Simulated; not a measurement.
# C4H2Cl2Ge: single points with varied inputs

Aim: run C4H2Cl2Ge under a spread of inputs, and see what each costs and gives.

Computed with an electronic-structure code, Gaussian basis. Level: the settings change from run to run.

## Step 1: The relaxed structure

An earlier PBE0-D4 in a triple-zeta def2 set relaxation fixed the geometry.

9 atoms, charge 0, spin multiplicity 1.

Atoms are counted from 1 here; the program's logs count them from 0.

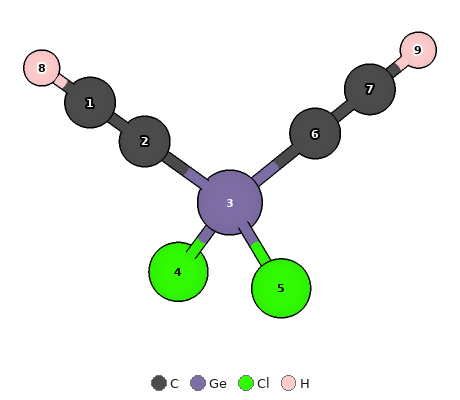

The structure; carbon dark grey, germanium purple, chlorine green, hydrogen pink; atoms are numbered from 1 in the order of the file.

## Step 2: wB97/6-31G

Options: multiplicity 3, high accuracy.

The input, in.yaml:

```yaml
crystal:
  periodic: [false, false, false]
  atoms:
    - {symbol: C, position_ang: [0.636635, -2.543197, 0.676952]}
    - {symbol: C, position_ang: [0.456169, -1.508335, 0.090297]}
    - {symbol: Ge, position_ang: [0.178545, 0.106243, -0.828057]}
    - {symbol: Cl, position_ang: [-1.173729, -0.230748, -2.438841]}
    - {symbol: Cl, position_ang: [2.029757, 0.770242, -1.645972]}
    - {symbol: C, position_ang: [-0.516694, 1.446744, 0.288638]}
    - {symbol: C, position_ang: [-0.961776, 2.305897, 1.003781]}
    - {symbol: H, position_ang: [0.795979, -3.459921, 1.197857]}
    - {symbol: H, position_ang: [-1.356286, 3.066775, 1.638243]}
basis:
  gaussian: {orbitals: 6-31G}
magnetization: {spin_polarized: true, initial_magnetization: 2}
hamiltonian: {xc: {name: wB97}}
accuracy: high
```

Command:

```bash
dft run in.yaml --threads 4 --pin off --events-out ev --progress --plain --max-ram 11315MiB
```

Output:

```text
Functional definition: wB97
  name "wB97"
  cite "Chai & Head-Gordon, J. Chem. Phys. 128, 084106 (2008) doi:10.1063/1.2834918"
  cite "Becke, J. Chem. Phys. 107, 8554 (1997) doi:10.1063/1.475007"
  parameter omega = 0.4/bohr
  parameter cx1 = 1.13116
  parameter cx2 = -2.74915
  parameter cx3 = 12.0900
  parameter cx4 = -5.71642
  parameter css1 = -2.55352
  parameter css2 = 11.8926
  parameter css3 = -26.9452
  parameter css4 = 17.0927
  parameter cos1 = 3.99051
  parameter cos2 = -17.0066
  parameter cos3 = 1.07292
  parameter cos4 = 8.88211
  # The coefficients of nought are those of the uniform gas.
  exchange = spin_sum(e_x_unif_sr(omega)*poly(b97_u_x, 1, cx1, cx2, cx3, cx4)) + exact_x_lr(omega)
  correlation = spin_sum(e_c_pw_same_spin*poly(b97_u_same, 1, css1, css2, css3, css4))
      + integral(e_c_pw_opposite_spin*poly(b97_u_opposite, 1, cos1, cos2, cos3, cos4))
2100 factors; integrals over basis functions are off by at most 4.9e-9 eV
636 factors; integrals over basis functions are off by at most 1.9e-9 eV
mean field evaluation 1: about -85722.8552 eV, gradient 2.2e1 eV
mean field evaluation 2: about -85724.9177 eV, gradient 1.6e1 eV
mean field evaluation 4: about -85725.6848 eV, gradient 9.3e-1 eV
mean field evaluation 8: about -85725.7242 eV, gradient 2.3e-1 eV
mean field evaluation 16: about -85726.7270 eV, gradient 1.3e0 eV
mean field evaluation 32: about -85727.3107 eV, gradient 6.9e-8 eV
mean field -85727.31069993 eV, -3150.4205601641 hartree, gradient 3.6e-8 eV, S^2 2.005870; 4 other end points of the search recorded, 0 dependent functions left out
reference -85727.31069895 eV, -3150.4205601284 hartree; 47, 45 occupied and 48, 50 virtual orbitals, 2100 factors
Total energy: -85727.31069895 eV, -3150.4205601284 hartree
```

Wall time 69 s (4 threads of Arm Neoverse V2, shared host); peak memory 1.1 GiB.

⟨S²⟩ 2.006.

## Step 3: revPBE/6-31G*

Options: atoms shaken by 0.03 Å, D3(BJ) dispersion, the search for lower states set to light.

The input, in.yaml:

```yaml
crystal:
  periodic: [false, false, false]
  atoms:
    - {symbol: C, position_ang: [0.600644, -2.564244, 0.725602]}
    - {symbol: C, position_ang: [0.521042, -1.517675, 0.083143]}
    - {symbol: Ge, position_ang: [0.241322, 0.084661, -0.817438]}
    - {symbol: Cl, position_ang: [-1.164689, -0.225917, -2.427463]}
    - {symbol: Cl, position_ang: [2.051229, 0.724035, -1.613418]}
    - {symbol: C, position_ang: [-0.482267, 1.401011, 0.231166]}
    - {symbol: C, position_ang: [-0.935497, 2.217724, 0.992287]}
    - {symbol: H, position_ang: [0.787274, -3.472880, 1.183714]}
    - {symbol: H, position_ang: [-1.396172, 3.106256, 1.624829]}
basis:
  gaussian: {orbitals: "6-31G*"}
hamiltonian: {xc: {name: revPBE}, dispersion: d3bj}
scf: {lower_state_search: light}
```

Same command.

Output:

```text
Functional definition: revPBE
  name "revPBE"
  cite "Zhang & Yang, Phys. Rev. Lett. 80, 890 (1998) doi:10.1103/PhysRevLett.80.890"
  cite "Perdew, Burke & Ernzerhof, Phys. Rev. Lett. 77, 3865 (1996) doi:10.1103/PhysRevLett.77.3865"
  parameter kappa = 1.245
  parameter beta = 0.06672455060314922
  exchange = pbe_x(kappa = kappa, mu = beta*pi^2/3)
  correlation = pbe_c(beta = beta)
1541 factors; their error is unknown
mean field evaluation 1: about -85714.6005 eV, gradient 6.1e1 eV
mean field evaluation 2: about -85704.2422 eV, gradient 8.9e1 eV
mean field evaluation 4: about -85723.3021 eV, gradient 1.1e1 eV
mean field evaluation 8: about -85723.5978 eV, gradient 1.8e-1 eV
mean field evaluation 16: about -85723.5403 eV, gradient 1.8e-4 eV
mean field -85723.54030470 eV, -3150.2820006953 hartree, gradient 5.3e-5 eV, S^2 0.000000; 0 other end points of the search recorded, 0 dependent functions left out
reference -85723.54035283 eV, -3150.2820024640 hartree; 46, 46 occupied and 91, 91 virtual orbitals, 1541 factors
Total energy: -85724.21010136 eV, -3150.3066152683 hartree
```

It took 1.3 s on 4 threads of Arm Neoverse V2, shared host.

## Step 4: PBEsol/def2-TZVP

Options: charge -1, multiplicity 2, atoms shaken by 0.03 Å, D4 dispersion.

The input, in.yaml:

```yaml
crystal:
  periodic: [false, false, false]
  atoms:
    - {symbol: C, position_ang: [0.641167, -2.526632, 0.636492]}
    - {symbol: C, position_ang: [0.487443, -1.556851, 0.122376]}
    - {symbol: Ge, position_ang: [0.131404, 0.073274, -0.836228]}
    - {symbol: Cl, position_ang: [-1.166952, -0.214308, -2.466649]}
    - {symbol: Cl, position_ang: [2.018036, 0.736928, -1.547394]}
    - {symbol: C, position_ang: [-0.573585, 1.485328, 0.263755]}
    - {symbol: C, position_ang: [-0.987111, 2.310823, 1.024039]}
    - {symbol: H, position_ang: [0.803655, -3.475067, 1.188681]}
    - {symbol: H, position_ang: [-1.405031, 3.040549, 1.632567]}
basis:
  gaussian: {orbitals: def2-TZVP}
total_charge: -1
magnetization: {spin_polarized: true, initial_magnetization: 1}
hamiltonian: {xc: {name: PBEsol}, dispersion: d4}
```

The command is unchanged.

Output:

```text
Functional definition: PBEsol
  name "PBEsol"
  cite "Perdew et al., Phys. Rev. Lett. 100, 136406 (2008) doi:10.1103/PhysRevLett.100.136406"
  cite "Perdew, Burke & Ernzerhof, Phys. Rev. Lett. 77, 3865 (1996) doi:10.1103/PhysRevLett.77.3865"
  parent pbesol
  exchange = pbesol_x
  correlation = pbesol_c
1678 factors; their error is unknown
mean field evaluation 1: about -85603.6318 eV, gradient 6.6e1 eV
mean field evaluation 2: about -85455.9139 eV, gradient 1.6e2 eV
mean field evaluation 4: about -85617.3854 eV, gradient 3.2e1 eV
mean field evaluation 8: about -85623.8384 eV, gradient 1.4e0 eV
mean field evaluation 16: about -85623.8234 eV, gradient 5.1e-2 eV
mean field evaluation 32: about -85623.8234 eV, gradient 4.4e-5 eV
mean field evaluation 64: about -85623.8089 eV, gradient 1.4e0 eV
mean field -85623.82340827 eV, -3146.6174723420 hartree, gradient 9.5e-6 eV, S^2 0.751214; 6 other end points of the search recorded, 0 dependent functions left out
reference -85623.82345511 eV, -3146.6174740633 hartree; 47, 46 occupied and 211, 212 virtual orbitals, 1678 factors
Total energy: -85623.94901996 eV, -3146.6220884864 hartree
```

Run time: 25 s. Hardware: 4 threads of Arm Neoverse V2, shared host; peak memory 1.1 GiB.

⟨S²⟩ 0.751.

## Step 5: PBEsol/def2-mTZVPP

Set apart from the defaults: multiplicity 3, finite nuclei.

The input, in.yaml:

```yaml
crystal:
  periodic: [false, false, false]
  atoms:
    - {symbol: C, position_ang: [0.636635, -2.543197, 0.676952]}
    - {symbol: C, position_ang: [0.456169, -1.508335, 0.090297]}
    - {symbol: Ge, position_ang: [0.178545, 0.106243, -0.828057]}
    - {symbol: Cl, position_ang: [-1.173729, -0.230748, -2.438841]}
    - {symbol: Cl, position_ang: [2.029757, 0.770242, -1.645972]}
    - {symbol: C, position_ang: [-0.516694, 1.446744, 0.288638]}
    - {symbol: C, position_ang: [-0.961776, 2.305897, 1.003781]}
    - {symbol: H, position_ang: [0.795979, -3.459921, 1.197857]}
    - {symbol: H, position_ang: [-1.356286, 3.066775, 1.638243]}
basis:
  gaussian: {orbitals: def2-mTZVPP, nuclear_model: gaussian}
magnetization: {spin_polarized: true, initial_magnetization: 2}
hamiltonian: {xc: {name: PBEsol}}
```

Same command.

Output:

```text
Functional definition: PBEsol
  name "PBEsol"
  cite "Perdew et al., Phys. Rev. Lett. 100, 136406 (2008) doi:10.1103/PhysRevLett.100.136406"
  cite "Perdew, Burke & Ernzerhof, Phys. Rev. Lett. 77, 3865 (1996) doi:10.1103/PhysRevLett.77.3865"
  parent pbesol
  exchange = pbesol_x
  correlation = pbesol_c
1719 factors; their error is unknown
mean field evaluation 1: about -85595.0395 eV, gradient 6.6e1 eV
mean field evaluation 2: about -85410.9010 eV, gradient 1.7e2 eV
mean field evaluation 4: about -85608.7927 eV, gradient 4.3e1 eV
mean field evaluation 8: about -85616.4338 eV, gradient 1.6e1 eV
mean field evaluation 16: about -85619.1531 eV, gradient 2.2e-1 eV
mean field evaluation 32: about -85619.1538 eV, gradient 3.0e-1 eV
mean field evaluation 64: about -85616.6872 eV, gradient 1.4e1 eV
mean field evaluation 96: about -85619.1578 eV, gradient 2.1e-6 eV
mean field evaluation 128: about -85618.8623 eV, gradient 4.5e0 eV
mean field evaluation 160: about -85617.5316 eV, gradient 2.1e0 eV
mean field evaluation 192: about -85619.1325 eV, gradient 8.9e-2 eV
mean field evaluation 224: about -85619.1551 eV, gradient 5.0e-2 eV
mean field -85619.15815668 eV, -3146.4460275081 hartree, gradient 2.0e-6 eV, S^2 2.002861; 10 other end points of the search recorded, 0 dependent functions left out
reference -85619.15820186 eV, -3146.4460291684 hartree; 47, 45 occupied and 129, 131 virtual orbitals, 1719 factors
Total energy: -85619.15820186 eV, -3146.4460291684 hartree
```

It took 1.7 min on 4 threads of Arm Neoverse V2, shared host; peak memory 0.65 GiB.

⟨S²⟩ 2.003.

## Step 6: SPW92/cc-pVTZ

Set apart from the defaults: relativity set to scalar.

Edit in.yaml of step 5 so:

```diff
@@ -13,4 +13,3 @@
 basis:
-  gaussian: {orbitals: def2-mTZVPP, nuclear_model: gaussian}
-magnetization: {spin_polarized: true, initial_magnetization: 2}
-hamiltonian: {xc: {name: PBEsol}}
+  gaussian: {orbitals: cc-pVTZ}
+hamiltonian: {xc: {name: SPW92}, pseudopotentials: {relativity: scalar}}
```

Launched as before.

Output:

```text
Functional definition: SPW92
  name "SPW92"
  cite "Dirac, Proc. Camb. Phil. Soc. 26, 376 (1930) doi:10.1017/S0305004100016108"
  cite "Slater, Phys. Rev. 81, 385 (1951) doi:10.1103/PhysRev.81.385"
  cite "Perdew & Wang, Phys. Rev. B 45, 13244 (1992) doi:10.1103/PhysRevB.45.13244"
  exchange = slater_x
  correlation = pw_c
1679 factors; their error is unknown
mean field evaluation 1: about -86062.1425 eV, gradient 7.9e1 eV
mean field evaluation 2: about -86024.2246 eV, gradient 1.4e2 eV
mean field evaluation 4: about -86073.3282 eV, gradient 3.6e1 eV
mean field evaluation 8: about -86076.3078 eV, gradient 1.1e-1 eV
mean field evaluation 16: about -86076.2796 eV, gradient 1.1e-4 eV
mean field -86076.27960265 eV, -3163.2449307994 hartree, gradient 6.5e-5 eV, S^2 0.000000; 0 other end points of the search recorded, 0 dependent functions left out
reference -86076.27964620 eV, -3163.2449323999 hartree; 46, 46 occupied and 213, 213 virtual orbitals, 1679 factors
Total energy: -86076.27964620 eV, -3163.2449323999 hartree
Relativity: scalar
```

Run time: 2.1 s. Hardware: 4 threads of Arm Neoverse V2, shared host.

[end of part 1 of 2]
